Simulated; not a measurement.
# V_Ca in CaO (Fm-3m), charge 0, part 2 of 2

Wanted: the geometry of V_Ca at charge 0 in CaO (Fm-3m), and the states that it brings. We take a cell of 54 host atoms with 1 Ca taken out.

Plane-wave PAW DFT, r2SCAN; relaxation and single points of a defect supercell.

So far: Starting point; Relaxation, r2SCAN.

## Step 3: Levels and charges at this geometry

Level of this step: plane-wave PAW DFT, r2SCAN; single point of a neutral defect supercell on the structure relaxed with r2SCAN; PAW set soft_1.

The relaxed structure is kept and the sampling changed to a 2×2×2 shifted mesh. This run also reports how far each state near the gap is spread, and the spin density at the nuclei.

The sampling is now a 2×2×2 shifted mesh.

The input, q0_M2.point/input.yaml:

```yaml
crystal:
  checkpoint: "../q0_M2.relax.run"
  host: checkpoint
basis:
  ecutwfc: 500
  xc_grid: 2
hamiltonian:
  xc: r2scan
  pseudopotentials: { kind: paw, paw: { folder: soft_1 } }
kpoints:
  mp_grid: { grid: [2, 2, 2], shift: [0.5, 0.5, 0.5] }
magnetization:
  spin_polarized: true
  initial_magnetization: 2
  spin_locking: { lock_magnetization: hard }
scf:
  occupations: { method: fermi_dirac, width: 0.01 }
  max_iter: 60
output:
  forces: true
  eigenvalues: true
  charged_corrections:
    epsilon: 3.85
    static_epsilon: 16.67
    defect_position: [0.666667, 0.666667, 0.333333]
  eigenstates: { localisation: true }
  populations: true
  efg: {}
  band_densities: [{ bands: [v1, v1] }, { bands: [c1, c1] }]
  write_density: true
  write_potential: true
  volumetric_format: npy
  elf: true
checkpoint:
  read: "../q0_M2.relax.run"
  write: "../q0_M2.point.run"
  compress: false
  write_wavefunctions: false
  write_every: 100000
```

Command:

```bash
> dft run input.yaml --threads 4 --pin off --max-ram 15073MiB --backend cpu --events-out ev --progress --plain --runs-dir out
```

Numbers of over 12 decimals in the logs are rounded to 6 here.

Log:

```text
[...]
crystal.checkpoint: the structure is that of <dir>, a `relax` run, at its step 4: its result, under r2scan at a charge of 0 e; 53 atoms read, 0 with a starting moment; crystal.structure_sha256 for this input is
[...]
Crystal: 53 atoms, lattice volume = 711.349 Å³
Basis set: ecut = 500 eV, 18149 PW (Γ), exchange–correlation on 150×150×150 points (8 copies of the dense FFT grid, shifted against one another)
Bands: 265, of which v1, the nominal top of the filled ones, is band 211 counted from 1 (210 counted from 0)
Symmetry: 1 space group operations
[...]
k-points: 4 of 8 (time reversal used)
[...]
Stability of the state it starts from, as read at its close in the collinear treatment: not read, because the mixer in use, unlike msr1, does not test its closes by its own steps (another_mixer); its run was given moments
Starting moments: Σ|m| = 2 μB on 53 of 53 sites; this step starts from the density that it was given
[...]
SCF iter  12: F=-62808.970312 eV  HF=-62808.970312 eV  |F-HF|=3.99e-8  |Δ(HF+E_count)|=   1.81e-7  Δρ=2.05e-6 (↑1.76e-6 ↓2.05e-6)  dr2=7.28e-8  dr2_τ=1.18e-9  dr2_m=1.19e-9  M=2.000 μB ∫|m|=2.351 μB  ethr=2.37e-11  ⟨swp⟩=24.4  Hψ=17433  notcnv=0
SCF 1 converged in 12 iterations: F = -62808.970312 eV  dr2 = 7.28e-8
[...]
this state was not tested for a lower state beside it, because the mixer in use, unlike msr1, does not test its closes by its own steps (another_mixer; see scf.mixing.algorithm and scf.lower_state_search)
SCF converged after 12 iterations
Magnetization: 2.0000 μB (212.0000 up, 210.0000 down)
Absolute magnetization: 2.3554 μB (∫|ρ↑−ρ↓|, with the PAW one-centre terms)
[...]
Per-site moments (μB) at R_I (Å): [(0.00120325, 0.917400), (0.047267, 0.973900), (-0.00106777, 0.973874), [... 50 left out ...]
Free energy (F): -62808.970312 eV
[...]
Internal energy: -62808.969789 eV  (E = F + TS)
E sigma→0 (E₀):  -62808.970051 eV
Entropy (-TS):   -0.000523 eV (-0.010 meV/atom)
Fermi energy:    7.375734 (↑ 9.732719, ↓ 7.370424) eV
[...]
--- Forces (eV/Å), atoms counted from 1 ---
  atom   1  Ca    -0.01565291    -0.02065917     0.03103392
  atom   2  O     -0.01089760    -0.01042722     0.00993004
  [... 18 atoms left out ...]
  atom  21  Ca     0.06067946    -0.06006144    -0.00142807
  [... 6 atoms left out ...]
  atom  28  O     -0.01064865    -0.00793324     0.07346756
  [... 3 atoms left out ...]
  atom  32  O     -0.00960068     0.07131681    -0.00889345
  atom  33  Ca    -0.01304048    -0.05665766    -0.05653246
  atom  34  O     -0.06879032     0.01108439     0.00955058
  atom  35  Ca     0.06368742     0.00067128    -0.05852550
  [... 8 atoms left out ...]
  atom  44  O      0.06741916    -0.00860031    -0.01003533
  [... 1 atom left out ...]
  atom  46  O      0.00958559    -0.06792095     0.00882080
  [... 2 atoms left out ...]
  atom  49  Ca    -0.05635183    -0.05317494    -0.01258437
  atom  50  O      0.01024039     0.00928466    -0.06968760
  [... 3 atoms left out ...]
  max |Σ_I F_I| component: 3.17e-2 eV/Å
--- PAW observables at the nuclei: V_zz in 10²¹ V/m², potentials from the cell's mean, atoms counted from 1 ---
  [... 40 lines on atoms farther from the defect left out ...]
  atom  21  Ca V_zz =    +0.756405   η = 0.8675   by run symmetry: allowed
            electrostatic potential = -2217.085370 V   contact ρ = 41614.090093 e/Å³   contact ρ_s (e/Å³): all electrons -0.070011, valence -0.072840
  [... 12 lines on atoms farther from the defect left out ...]
  atom  28  O  V_zz =    +4.613091   η = 0.0335   by run symmetry: allowed
[...]
atom  32  O  V_zz =    +4.625763   η = 0.0333   by run symmetry: allowed
[...]
atom  33  Ca V_zz =    +0.740923   η = 0.8338   by run symmetry: allowed
[...]
atom  34  O  V_zz =    +4.693243   η = 0.0333   by run symmetry: allowed
[...]
atom  35  Ca V_zz =    +0.760760   η = 0.8531   by run symmetry: allowed
[...]
atom  44  O  V_zz =    +4.651366   η = 0.0328   by run symmetry: allowed
[...]
atom  46  O  V_zz =    +4.704512   η = 0.0332   by run symmetry: allowed
[...]
atom  49  Ca V_zz =    +0.739451   η = 0.8109   by run symmetry: allowed
[...]
atom  50  O  V_zz =    +4.715827   η = 0.0329   by run symmetry: allowed
[...]
--- Band table (eV; the first three rows and the last of 8) ---
[...]
[... further k-points left out ...]
--- Löwdin populations: 53 sites ---
  site symbol       q [e]    m [muB]
     0     Ca      8.3233    -0.0020
     1      O      7.3457     0.0498
  [... 18 atoms left out ...]
    20     Ca      8.3208    -0.0032
  [... 6 atoms left out ...]
    27      O      7.2561     0.2228
  [... 3 atoms left out ...]
    31      O      7.2559     0.2232
    32     Ca      8.3207    -0.0034
    33      O      7.2545     0.2255
    34     Ca      8.3208    -0.0032
  [... 8 atoms left out ...]
    43      O      7.2554     0.2240
  [... 1 atom left out ...]
    45      O      7.2543     0.2258
  [... 2 atoms left out ...]
    48     Ca      8.3207    -0.0034
    49      O      7.2541     0.2263
  [... 3 atoms left out ...]
  spilling = 0.018102 (of n_electrons = 422.000000)
--- Band densities, each state counted as filled ---
  window                                       electrons  max residual (eV)  cut levels
  bands: [v1, v1]                    1.000000 + 1.000000             2.1e-5           2
  bands: [c1, c1]                    1.000000 + 1.000000             2.5e-5           2
```

Run time: 3.7 min. Hardware: 4 threads of Arm Neoverse V2, shared host; peak memory 5 GiB; 14 min of CPU time.

Under r2SCAN at a 2×2×2 shifted mesh the largest force component on this structure is 0.07 eV/Å.

States next to the filling edge at the first k-point, on the run's own zero (eigenstates.tsv). The participation number counts the atoms that a state is spread over, of 53; bands count from 0.

```csv
spin,band,energy (eV),occupation,participation,largest share on,share
down,204,7.151,1.00,13.6,O32,0.13
down,205,7.151,1.00,13.5,O44,0.17
down,206,7.162,1.00,21.3,O42,0.06
down,207,7.309,1.00,27.6,O34,0.05
down,208,7.318,0.99,17.4,O50,0.12
down,209,7.318,0.99,17.3,O44,0.14
down,210,7.513,0.00,16.4,O46,0.12
down,211,7.513,0.00,16.4,O34,0.13
down,212,12.344,0.00,43.3,Ca25,0.04
down,213,12.385,0.00,43.4,Ca37,0.03
down,214,12.385,0.00,43.4,Ca25,0.03
up,206,7.040,1.00,24.8,O18,0.07
up,207,7.040,1.00,24.0,O42,0.07
up,208,7.040,1.00,25.9,O38,0.06
up,209,7.196,1.00,26.6,O16,0.05
up,210,7.329,1.00,26.6,O51,0.05
up,211,7.329,1.00,26.6,O51,0.05
up,212,12.345,0.00,43.4,Ca25,0.04
up,213,12.385,0.00,43.4,Ca37,0.03
up,214,12.385,0.00,43.4,Ca25,0.03
up,215,12.896,0.00,41.6,Ca19,0.04
up,216,12.900,0.00,42.0,Ca7,0.04
```

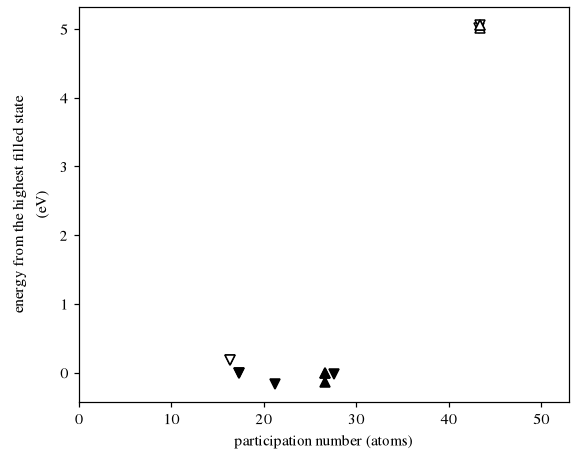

States next to the filling edge at the first k-point: energy against spread. Filled marks are occupied, open marks empty; triangles up and down are the spins.

Under r2SCAN at the first k-point of a 2×2×2 shifted mesh, the highest filled state is spin up, spread over 27 of 53 atoms, and the lowest empty one, 0.18 eV above it, is spin down, spread over 16 of 53 atoms.

Löwdin populations of the atoms near the centre, and their excess over far atoms of the same element, which can also hold differences between inequivalent host sites (the log counts sites from 0):

```csv
atom,distance from the centre (Å),electrons,excess
O32,2.51,7.256,-0.086
O28,2.51,7.256,-0.086
O34,2.51,7.255,-0.087
O44,2.52,7.255,-0.087
O50,2.52,7.254,-0.088
O46,2.52,7.254,-0.088
Ca33,3.28,8.321,-0.006
Ca21,3.28,8.321,-0.006
```

The largest moments in the atoms' spheres: O50 0.20, O46 0.20, O34 0.20, O44 0.20, O32 0.20, O28 0.20 μB.

Isotropic hyperfine couplings from the contact spin densities (Fermi contact term with core polarisation, no dipolar part), the largest:

```csv
atom,isotope,distance from the centre (Å),contact spin density (e/Å³),A (MHz)
O50,17O,2.52,0.197,-8.9
O46,17O,2.52,0.197,-8.8
O34,17O,2.51,0.196,-8.8
O44,17O,2.52,0.195,-8.8
O32,17O,2.51,0.194,-8.7
O28,17O,2.51,0.194,-8.7
O6,17O,7.08,0.154,-6.9
O42,17O,5.28,0.0419,-1.9
O14,17O,5.27,0.0416,-1.9
O10,17O,5.28,0.0415,-1.9
```

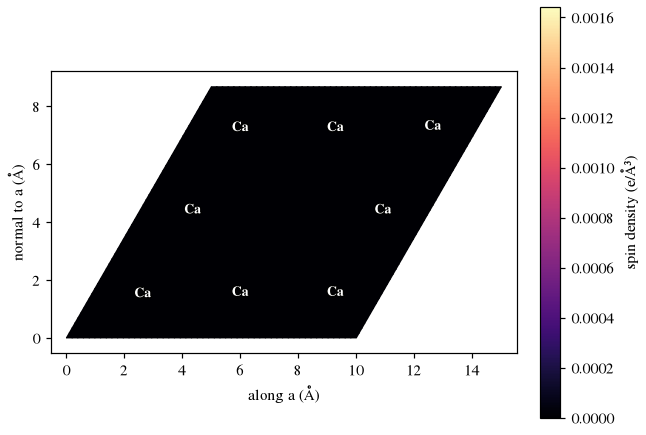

Spin density in the ac plane at fractional y = 0.667, through the centre, with atoms of Ca within 0.45 Å of it.

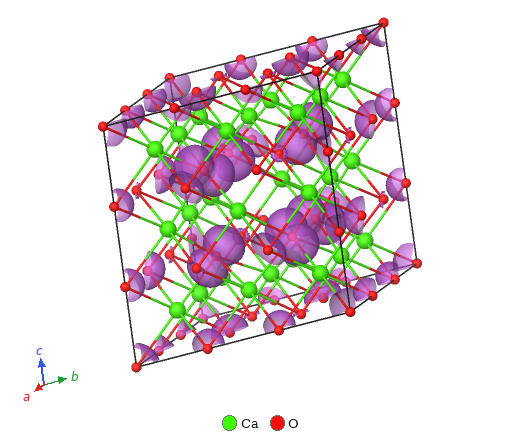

Surface of spin density = 0.016 e/Å³, which holds about 70 % of the integral of its size. Bonds to atoms that aren't drawn are left out.

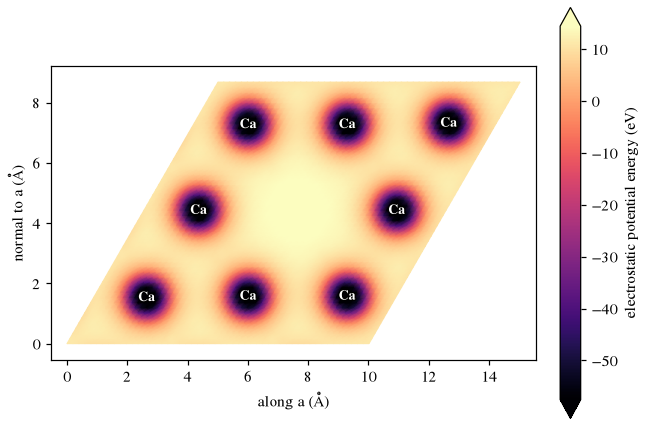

Electrostatic potential energy in the ac plane at fractional y = 0.667, through the centre, with atoms of Ca within 0.45 Å of it. With pseudopotentials it is smooth inside the atoms' cores, unlike the true potential.

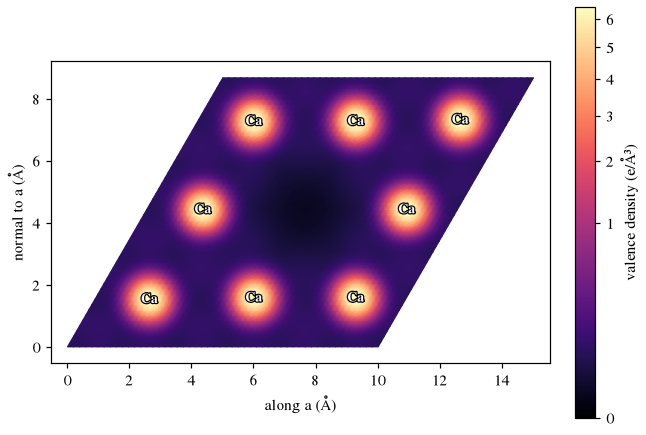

Valence density in the ac plane at fractional y = 0.667, through the centre, with atoms of Ca within 0.45 Å of it. It is the smooth field of the valence electrons, not physical close to the nuclei. The colour scale is stretched toward low values.

From the caveats of place-levels on the r2SCAN run of this state at a 2×2×2 shifted mesh, each cut to its opening words:

- charge 0 (2 μB): its alignment with the host at atomic sites is doubtful: the cell is too small to show whether the defect's potential has decayed: take a larger one
- charge 0 (2 μB): flagged: stability check not made

## Step 4: Summary of results

```json
{
 "charge": "0",
 "total moment": "2.00 μB, locked in the input",
 "energy gained in the first finished relaxation of this state as set up": "1.28 eV, from the randomly displaced start",
 "largest displacement from the ideal sites": "0.15 Å",
 "atoms nearest to the centre": "O 2.51, O 2.51, O 2.51, O 2.52, O 2.52, O 2.52 Å",
 "highest filled state at the first k-point": "spin up, spread over 27 of 53 atoms",
 "lowest empty state at the first k-point": "0.18 eV above it, spin down, spread over 16 of 53 atoms",
 "largest moment in an atom's sphere": "0.20 μB on O50; 5 others come within a tenth of that"
}
```

What this shows: At charge 0 the cell relaxes by 1.28 eV from its start (a figure that depends in part on that start) in its first finished relaxation; after the last one (r2SCAN) atoms stand up to 0.15 Å from the ideal sites; at the first k-point the highest filled state is spread over 27 of 53 atoms and the lowest empty one lies 0.18 eV above it. place-levels (r2SCAN) holds charge 0 at 2 μB (lowest) and 0 μB (0.12 eV over the lowest), and puts (+1/0) at 0.00 eV (with band filling) and (0/−1) at 0.12 eV above the valence top, with a gap of 4.18 eV. The energy fell by 1.277 eV from the randomly displaced start; against the sites as typed, O28 ends farthest off, by 0.15 Å, once the mean shift is taken out. Under r2SCAN the spin or a carrier reads as spread out; as far as it is, those hyperfine couplings shrink as the cell grows and aren't those of a centre alone. Keep in mind: r2SCAN makes the gap too small and tends to spread out bound carriers.

[Logs are printed without paths, hosts, clocks, repeated set-up lines and the standing remarks that a program may print on its own settings, such as how far it seeks lower states.]

[Hosts, paths, dates, database ids (printed as entryN), source tags and the programs' standing remarks are cut or masked in the printed files.]

[A defect's name tells the site on which it was built; relaxed atoms can leave that site.]

[For some hosts the program warned that the k-mesh of the response run may be too coarse for force constants and the static dielectric constant; such warnings are not shown here.]
